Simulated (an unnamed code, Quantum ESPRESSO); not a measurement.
# BP (P6_3mc): modes at Γ and the response to a field, part 4 of 4

Wanted: the vibrations of BP (P6_3mc) at Γ, by two programs.

Quantum ESPRESSO 7.5; DFT LDA, scalar-relativistic, plane waves, JTH PAW pseudopotentials.

So far, highest mode moved by the LO-TO term (cm⁻¹): step 9 (modes along a direction of q (1 0 0)) 827; step 10 (q direction 0×0×1) 817; step 11 (q direction 1×1×1) 826.

## 12. The same in the unnamed code

The same cell goes through another code, with its own cutoff. The potentials differ. Its k mesh is centred on Γ.

This step: DFT LDA, scalar-relativistic, plane waves, PAW (unnamed code).

input.yaml

```yaml
crystal:
  lattice:
    - [3.1572163021, 0.0, 0.0]
    - [-1.5786081511, 2.7342295229, 0.0]
    - [0.0, 0.0, 5.238578734]
  atoms:
    - { symbol: B, position: [0.6666666667, 0.3333333333, 0.5004594151] }
    - { symbol: B, position: [0.3333333333, 0.6666666667, 0.0004594151] }
    - { symbol: P, position: [0.6666666667, 0.3333333333, 0.8745405849] }
    - { symbol: P, position: [0.3333333333, 0.6666666667, 0.3745405849] }
kpoints:
  mp_grid: { grid: [9, 9, 4] }
hamiltonian:
  xc: lda
scf:
  occupations: { method: fixed }
output:
  eigenvalues: true
phonons:
  method: dfpt
  dielectric: true
  rigid_motions: translations
```

Started as:

```sh
$ dft run input.yaml --threads 4 --pin off --max-ram 8192MiB --backend cpu --events-out ev --progress --plain --runs-dir out
```

Numbers of over 12 decimals in the logs are rounded to 6 here.

Log:

```text
Engine: dft, aarch64-unknown-linux-gnu
Pseudopotentials: kind: paw
Pseudopotential: B, paw, valence charge 3, recommended cutoff 420 eV (normal), B.paw
Pseudopotential: P, paw, valence charge 5, recommended cutoff 420 eV (normal), P.paw
Functional definition: SPW92
  exchange = slater_x
  correlation = pw_c
Crystal: 4 atoms, lattice volume = 45.222 Å³
Basis set: ecut = 420 eV, 881 PW (Γ), exchange–correlation on 48×48×72 points (8 copies of the dense FFT grid, shifted against one another)
Bands: 12, of which v1, the nominal top of the filled ones, is band 8 counted from 1 (7 counted from 0)
Symmetry: 12 space group operations
k-points: 95 of 324 (irreducible under 2 space group operations, time reversal used)
Non-local potential: B, projectors of the file, l = 0: 2, l = 1: 2, l = 2: 1
Non-local potential: P, projectors of the file, l = 0: 2, l = 1: 2, l = 2: 2
PAW form: soft (Blöchl's): semilocal exchange-correlation on the pseudo side does not see the compensation charge
PAW frozen core: B, regenerated for the run's functional, and the local potential with it (the file was generated under x = pbe(κ = 0.804, μ = 0.219515), c = pbe(β = 0.066725))
PAW frozen core: P, regenerated for the run's functional, and the local potential with it (the file was generated under x = pbe(κ = 0.804, μ = 0.219515), c = pbe(β = 0.066725))
PAW one-centre angular grid: B, 110 points (default); XC on 64 Gauss nodes
PAW one-centre angular grid: P, 110 points (default); XC on 64 Gauss nodes
Initial density: superposition of atomic densities (neutral atoms: chi_scale 0, normalization atom), corrected by the library's trained network
Initial wavefunctions: pseudopotential atomic-orbital guess
Functional: x = slater, c = lda
SCF iter   1: F=—  HF=-1753.238149 eV  |F-HF|=—  |Δ(HF+E_count)|=         —  Δρ=5.09e-3  dr2=8.19e-3  ethr=1.77e-3  ⟨swp⟩=4.7  Hψ=6622  notcnv=0  defer=183
preconditioner: auto → none  [insulator: Δε(μ)=0.775 eV  Ē_g=10.815 eV  n_scr=2 (ndim 8)  ℏωp=22.1 eV  f_vac=0.000  ε∞_Penn≈5.2]
SCF iter   2: F=—  HF=-1753.236653 eV  |F-HF|=—  |Δ(HF+E_count)|=   1.50e-3  Δρ=2.23e-3  dr2=1.16e-3  ethr=5.12e-5  ⟨swp⟩=3.0  Hψ=2809  notcnv=0  defer=188
SCF iter   3: F=—  HF=-1753.236413 eV  |F-HF|=—  |Δ(HF+E_count)|=   2.40e-4  Δρ=9.28e-4  dr2=1.87e-4  ethr=7.25e-6  ⟨swp⟩=2.8  Hψ=1954  notcnv=0  defer=188
SCF iter   4: F=—  HF=-1753.236382 eV  |F-HF|=—  |Δ(HF+E_count)|=   3.15e-5  Δρ=6.03e-5  dr2=1.57e-6  ethr=1.17e-6  ⟨swp⟩=1.0  Hψ=1140  notcnv=0  defer=176
SCF iter   5: F=—  HF=-1753.236383 eV  |F-HF|=—  |Δ(HF+E_count)|=   1.56e-6  Δρ=1.41e-5  dr2=3.57e-8  ethr=9.82e-9  ⟨swp⟩=2.1  Hψ=1898  notcnv=0  defer=166
SCF iter   6: F=—  HF=-1753.236383 eV  |F-HF|=—  |Δ(HF+E_count)|=   4.00e-9  Δρ=2.60e-6  dr2=2.91e-9  ethr=2.23e-10  ⟨swp⟩=2.1  Hψ=1911  notcnv=0  defer=166
SCF iter   7: F=-1753.236383 eV  HF=-1753.236383 eV  |F-HF|=2.21e-11  |Δ(HF+E_count)|=  9.24e-10  Δρ=2.81e-7  dr2=3.45e-11  ethr=1.00e-12  ⟨swp⟩=8.8  Hψ=9043  notcnv=0
SCF 1 converged in 7 iterations: F = -1753.236383 eV  dr2 = 3.45e-11
  greatest PAW one-centre occupation: 0.772 electrons in one spin orbital (limit 2), on the P atom at site 3 (counted from 0), in its partial waves of l = 0
NSCF: frozen V_eff on 4 k-points
DFPT response loops at Γ: preconditioner auto → Resta (q_TF=auto, 2.294 Å⁻¹)  ε∞=8.8 (no band partly filled); β = 1.00, the filter's whole step (`scf.mixing.beta` (0.50) is not read by the response loops at its default; to damp them type it under 1.00, their step now; it binds the ground state too); Broyden in place of MSR1
── the response to a field inside a basis, on 12×12×6 k-points: an SCF that follows is theirs, and a resumed run solves both again ──
Bands: 9, of which v1, the nominal top of the filled ones, is band 8 counted from 1 (7 counted from 0)
k-points: 126 of 864 (irreducible under 4 space group operations, time reversal used)
Initial density: handed on by an earlier stage of this run
Initial wavefunctions: pseudopotential atomic-orbital guess (no wavefunctions were taken with the density)
Eigensolver: Dense (126 Hₖ)
SCF iter   1: F=—  HF=-1753.237188 eV  |F-HF|=—  |Δ(HF+E_count)|=         —  Δρ=1.60e-4  dr2=1.94e-6  ethr=1.00e-1
preconditioner: auto → none  [insulator: Δε(μ)=1.139 eV  Ē_g=9.299 eV  n_scr=2 (ndim 8)  ℏωp=22.1 eV  f_vac=0.000  ε∞_Penn≈6.6]
SCF iter   2: F=—  HF=-1753.237189 eV  |F-HF|=—  |Δ(HF+E_count)|=   1.35e-6  Δρ=8.07e-5  dr2=4.79e-7  ethr=1.21e-8
SCF iter   3: F=-1753.237189 eV  HF=-1753.237189 eV  |F-HF|=6.73e-9  |Δ(HF+E_count)|=   4.79e-7  Δρ=4.09e-6  dr2=8.89e-9  ethr=2.99e-9
SCF 1 converged in 3 iterations: F = -1753.237189 eV  dr2 = 8.89e-9
DFPT response loops at Γ: preconditioner auto → Resta (q_TF=auto, 2.294 Å⁻¹)  ε∞=7.3 (no band partly filled); β = 1.00, the filter's whole step (`scf.mixing.beta` (0.50) is not read by the response loops at its default; to damp them type it under 1.00, their step now; it binds the ground state too); Broyden in place of MSR1
WARN: field response: ε∞ stands inside a basis, on 12×12×6 points; the force constants stand on the 9×9×4 k-mesh, whose period is 9.39 times the interband length at k = (0.0000, 0.0000, 0.0000), direct gap 2.729 eV, under 14: take them and everything formed from them as unconverged, and compare with a denser kpoints.mp_grid
SCF converged after 7 iterations
Free energy (F): -1753.236383 eV
Harris-Foulkes:  -1753.236383 eV  (|F-HF|=2.21e-11)
Internal energy: -1753.236383 eV  (E = F + TS)
E sigma→0 (E₀):  -1753.236383 eV
Fermi energy:    9.824889 eV
--- Per-component energies (eV) ---
  E_band       = 46.655450
  E_kinetic    = 247.396031
  E_local      = -136.929522  (includes V_loc(G=0)·N_el)
  E_nonlocal   = 94.235338
  E_hartree    = 33.794709
  E_xc         = -189.963101
  E_vxc        = -202.577111  (∫ρ·V_xc dr)
  E_paw        = -1225.541130  (= ΣΔE_a)
  E_vpaw       = -23.058701  (= ΣTr[D̂ρ^β])
  E_aug_tail   = -0.000000  (compensation charges beyond the density's cutoff)
  E_ewald      = -576.555080
  E_core_change = 0.326372  (= ΣΔE_core)
  E_smearing   = -0.000000  (= −TS)
  E_closure    = 0.000000  (closes the sum)
  Σ components = -1753.236383   (vs F -1753.236383, Δ=0.00e0)
--- Band table (eV; the first three rows and the last of 95) ---
  k-point 0: bands = [... 4 lower, 7.6614, 9.3620, 9.8249, 9.8249, 12.5543, 12.5543, 13.0280, 13.1797]
  k-point 1: bands = [... 4 lower, 7.8842, 7.8842, 9.3418, 9.3418, 13.0131, 13.0131, 13.3078, 13.6087]
  k-point 2: bands = [... 4 lower, 8.5072, 8.5072, 8.5072, 8.5072, 13.6012, 13.6012, 13.9754, 13.9754]
  k-point 94: bands = [... 4 lower, 4.6559, 4.6559, 6.3454, 6.3454, 13.2904, 13.2904, 15.3219, 15.3219]
--- Phonons (Γ-DFPT): 4 representative perturbations + reference, on 95 of 324 k-points (Σ response iterations 12) ---
  k mesh reduced under 2 symmetry operations, with k and −k counted as one. Each operation leaves every solved perturbation unchanged. A smaller set is not considered because the run solves the response to a homogeneous field
  ASR residual: 1.485e-4 → 0.000e0 eV/Å²; symmetrization residual: 5.318e-7 eV/Å²
  ASR residual per site (eV/Å²): 1.48e-4 1.48e-4 4.72e-5 4.72e-5
  Γ frequencies (cm⁻¹): 0.00 0.00 0.00 213.01 213.01 520.05 775.84 780.98 780.98 808.41 818.53 818.53
  ε∞ (high-frequency dielectric tensor):
        8.976525    -0.000000    -0.000000
        0.000000     8.976525    -0.000000
       -0.000000    -0.000000     9.464400
  ε⁰ (static dielectric tensor: ions relaxed, cell fixed):
        9.155540    -0.000000    -0.000000
        0.000000     9.155540    -0.000000
       -0.000000    -0.000000     9.651646
  ε⁰ − ε∞ (ionic part):
        0.179015     0.000000     0.000000
        0.000000     0.179015     0.000000
        0.000000     0.000000     0.187245
  softest optical mode at Γ: 213.01 cm⁻¹; the repairs (sum rule, projections) moved no ω² at Γ by more than (1.97 cm⁻¹)²
  Born effective charges Z* (e; rows j = field, columns β = displacement):
    site 0:
        -0.66456   -0.00000    0.00000
        -0.00000   -0.66456    0.00000
         0.00000    0.00000   -0.67126
    site 1:
        -0.66456   -0.00000    0.00000
        -0.00000   -0.66456    0.00000
         0.00000    0.00000   -0.67126
    site 2:
         0.66456    0.00000    0.00000
         0.00000    0.66456   -0.00000
        -0.00000   -0.00000    0.67126
    site 3:
         0.66456   -0.00000   -0.00000
         0.00000    0.66456   -0.00000
        -0.00000   -0.00000    0.67126
  Z* charge neutrality: 2.556e-3 e pre-enforcement
  solved inside a basis spanned on kpoints, on 12×12×6 k-points, its susceptibility summed on 14×14×8: ε∞ is read to err by 3.1e-2, Z* by 6.4e-3 e (field_mesh: kpoints solves on kpoints); Z* is corrected for what the basis lacks
  optical modes at Γ without the LO–TO term, one row a degenerate level:
      ω (cm⁻¹)  modes    IR ((D/Å)²/amu)
        213.01      2             0.0000
        520.05      1             0.0000
        775.84      1             0.0000
        780.98      2             0.0000
        808.41      1             2.5946
        818.53      2             5.0860
  optical modes at Γ + LO–TO along q̂ = [1.0000, 0.0000, 0.0000]:
      ω (cm⁻¹)  modes    IR ((D/Å)²/amu)
        213.01      2             0.0000
        520.05      1             0.0000
        775.84      1             0.0000
        780.98      2             0.0000
        808.41      1             2.5946
        818.53      1             2.5430
        826.65      1             2.5430
  optical modes at Γ + LO–TO along q̂ = [0.0000, 1.0000, 0.0000]:
      ω (cm⁻¹)  modes    IR ((D/Å)²/amu)
        213.01      2             0.0000
        520.05      1             0.0000
        775.84      1             0.0000
        780.98      2             0.0000
        808.41      1             2.5946
        818.53      1             2.5430
        826.65      1             2.5430
  optical modes at Γ + LO–TO along q̂ = [0.0000, 0.0000, 1.0000]:
      ω (cm⁻¹)  modes    IR ((D/Å)²/amu)
        213.01      2             0.0000
        520.05      1             0.0000
        775.84      1             0.0000
        780.98      2             0.0000
        816.37      1             2.5946
        818.53      2             5.0860
```

Run time: 20 s. Hardware: 4 threads of Arm Neoverse V2, shared host; peak memory 0.57 GiB; 72 s of CPU time.

Numbers from this step:

- gap on the k-mesh: 0.7815 eV
- sum-rule residual before enforcement: 1.48e-4 eV/Å²
- miss of the charge sum rule: 0.002556 e
- estimated error of the dielectric tensor: 0.03094
- estimated error of the Born charges: 0.006442 e
- highest optical zone-centre mode (no LO-TO term): 818.5 cm⁻¹
- mean high-frequency dielectric constant: 9.139
- largest Born charge in size (third of the trace): 0.6668 e
- mean static dielectric constant: 9.321
- highest mode moved by the LO-TO term: 826.6 cm⁻¹

Transverse modes. Infrared lines, with heights relative to the strongest:

```
position (cm⁻¹)  label  IR intensity ((D/Å)²/amu), degenerate modes summed, relative
            213     E2                                                           0.0
            520     B1                                                           0.0
            776     B1                                                           0.0
            781     E2                                                           0.0
            808     A1                                                            51
            818     E1                                                           100
```

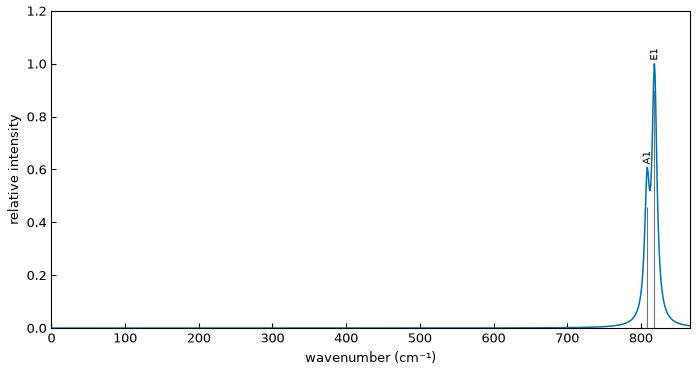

The infrared spectrum, broadened with Lorentzians of width 8 cm⁻¹; bars mark the lines.

The log warns that the force constants on this k mesh are to be taken as unconverged.

## 13. Side by side: QE JTH and the unnamed code, PAW

Numbers from this step:

```yaml
root_mean_square_difference: 0.84 cm⁻¹
largest_difference: 1.06 cm⁻¹
```

Frequencies side by side, by row:

```
q (reciprocal lattice)  mode  QE JTH (cm⁻¹)  unnamed, PAW (cm⁻¹)
                 0 0 0     1              0                   0
                 0 0 0     2              0                   0
                 0 0 0     3              0                   0
                 0 0 0     4            213                 213
                 0 0 0     5            213                 213
                 0 0 0     6          520.4                 520
                 0 0 0     7          776.8               775.8
                 0 0 0     8            782                 781
                 0 0 0     9            782                 781
                 0 0 0    10          809.3               808.4
                 0 0 0    11          819.6               818.5
                 0 0 0    12          819.6               818.5
```

The two runs side by side. Further quantities:

```
                                                                               quantity  QE JTH  unnamed, PAW
                                                                                mean ε∞   9.234        9.139
largest Born charge in size (e; the first before, the second after the charge sum rule)   0.662        0.667
```

At the zone centre the largest difference (acoustic modes at Γ apart) is 0.1 % of the highest mode.

## 14. Results

```json
{
  "space group after relaxation": "P6_3mc",
  "volume per atom": "11.3 Å³",
  "gap on the k-mesh": "0.784 eV",
  "highest optical zone-centre mode (no LO-TO term)": "819.6 cm⁻¹",
  "lowest optical zone-centre mode": "213.0 cm⁻¹",
  "highest mode moved by the LO-TO term (probably not converged in the k mesh)": "827.2 cm⁻¹",
  "mean high-frequency dielectric constant (probably not converged in the k mesh)": "9.23",
  "largest Born charge in size (third of the trace) (probably not converged in the k mesh)": "0.662 e",
  "mean static dielectric constant (probably not converged in the k mesh)": "9.41",
  "imaginary optical modes at the zone centre (no q mesh in this session)": "none",
  "largest difference from the unnamed code, PAW": "1.06 cm⁻¹"
}
```

At the LDA level the optical modes of BP (P6_3mc) at the zone centre (no LO-TO term) run from 213 to 820 cm⁻¹. Along the directions run, the highest mode that the macroscopic field moves lies at 827 cm⁻¹. Lattice motion raises the mean dielectric constant from 9.234 to 9.409. The Born charges miss their sum rule by 0.069 e, a sign that the k mesh or the cutoff is short for the field response. ε∞, the Born charges and what follows from them are probably not converged in the k mesh. Of the 9 optical modes, 4 are Raman active alone, 2 are silent and 3 are both infrared and Raman active. QE JTH and the unnamed code, PAW differ by 0.8 cm⁻¹ in the root mean square and by 1.1 cm⁻¹ at most, 0.1 % of the highest mode compared (acoustic modes at Γ left out); the two use different potentials, and the cell was not relaxed for the second set. These are harmonic frequencies at zero temperature: anharmonic shifts and linewidths and thermal expansion are left out. The unnamed code's log warns that force constants on this k mesh are to be taken as unconverged, an error that the frequencies of both programs share. The structure comes from a database and need not be the phase that is stable at ambient conditions.

[Host names and launcher messages were left out of these logs when they were recorded.]

[Logs are printed without paths, hosts, clocks, repeated set-up lines and the standing remarks that a program may print on its own settings, such as how far it seeks lower states.]

[Hosts, paths, dates, database ids (printed as entryN), source tags and the programs' standing remarks are cut or masked in the printed files.]
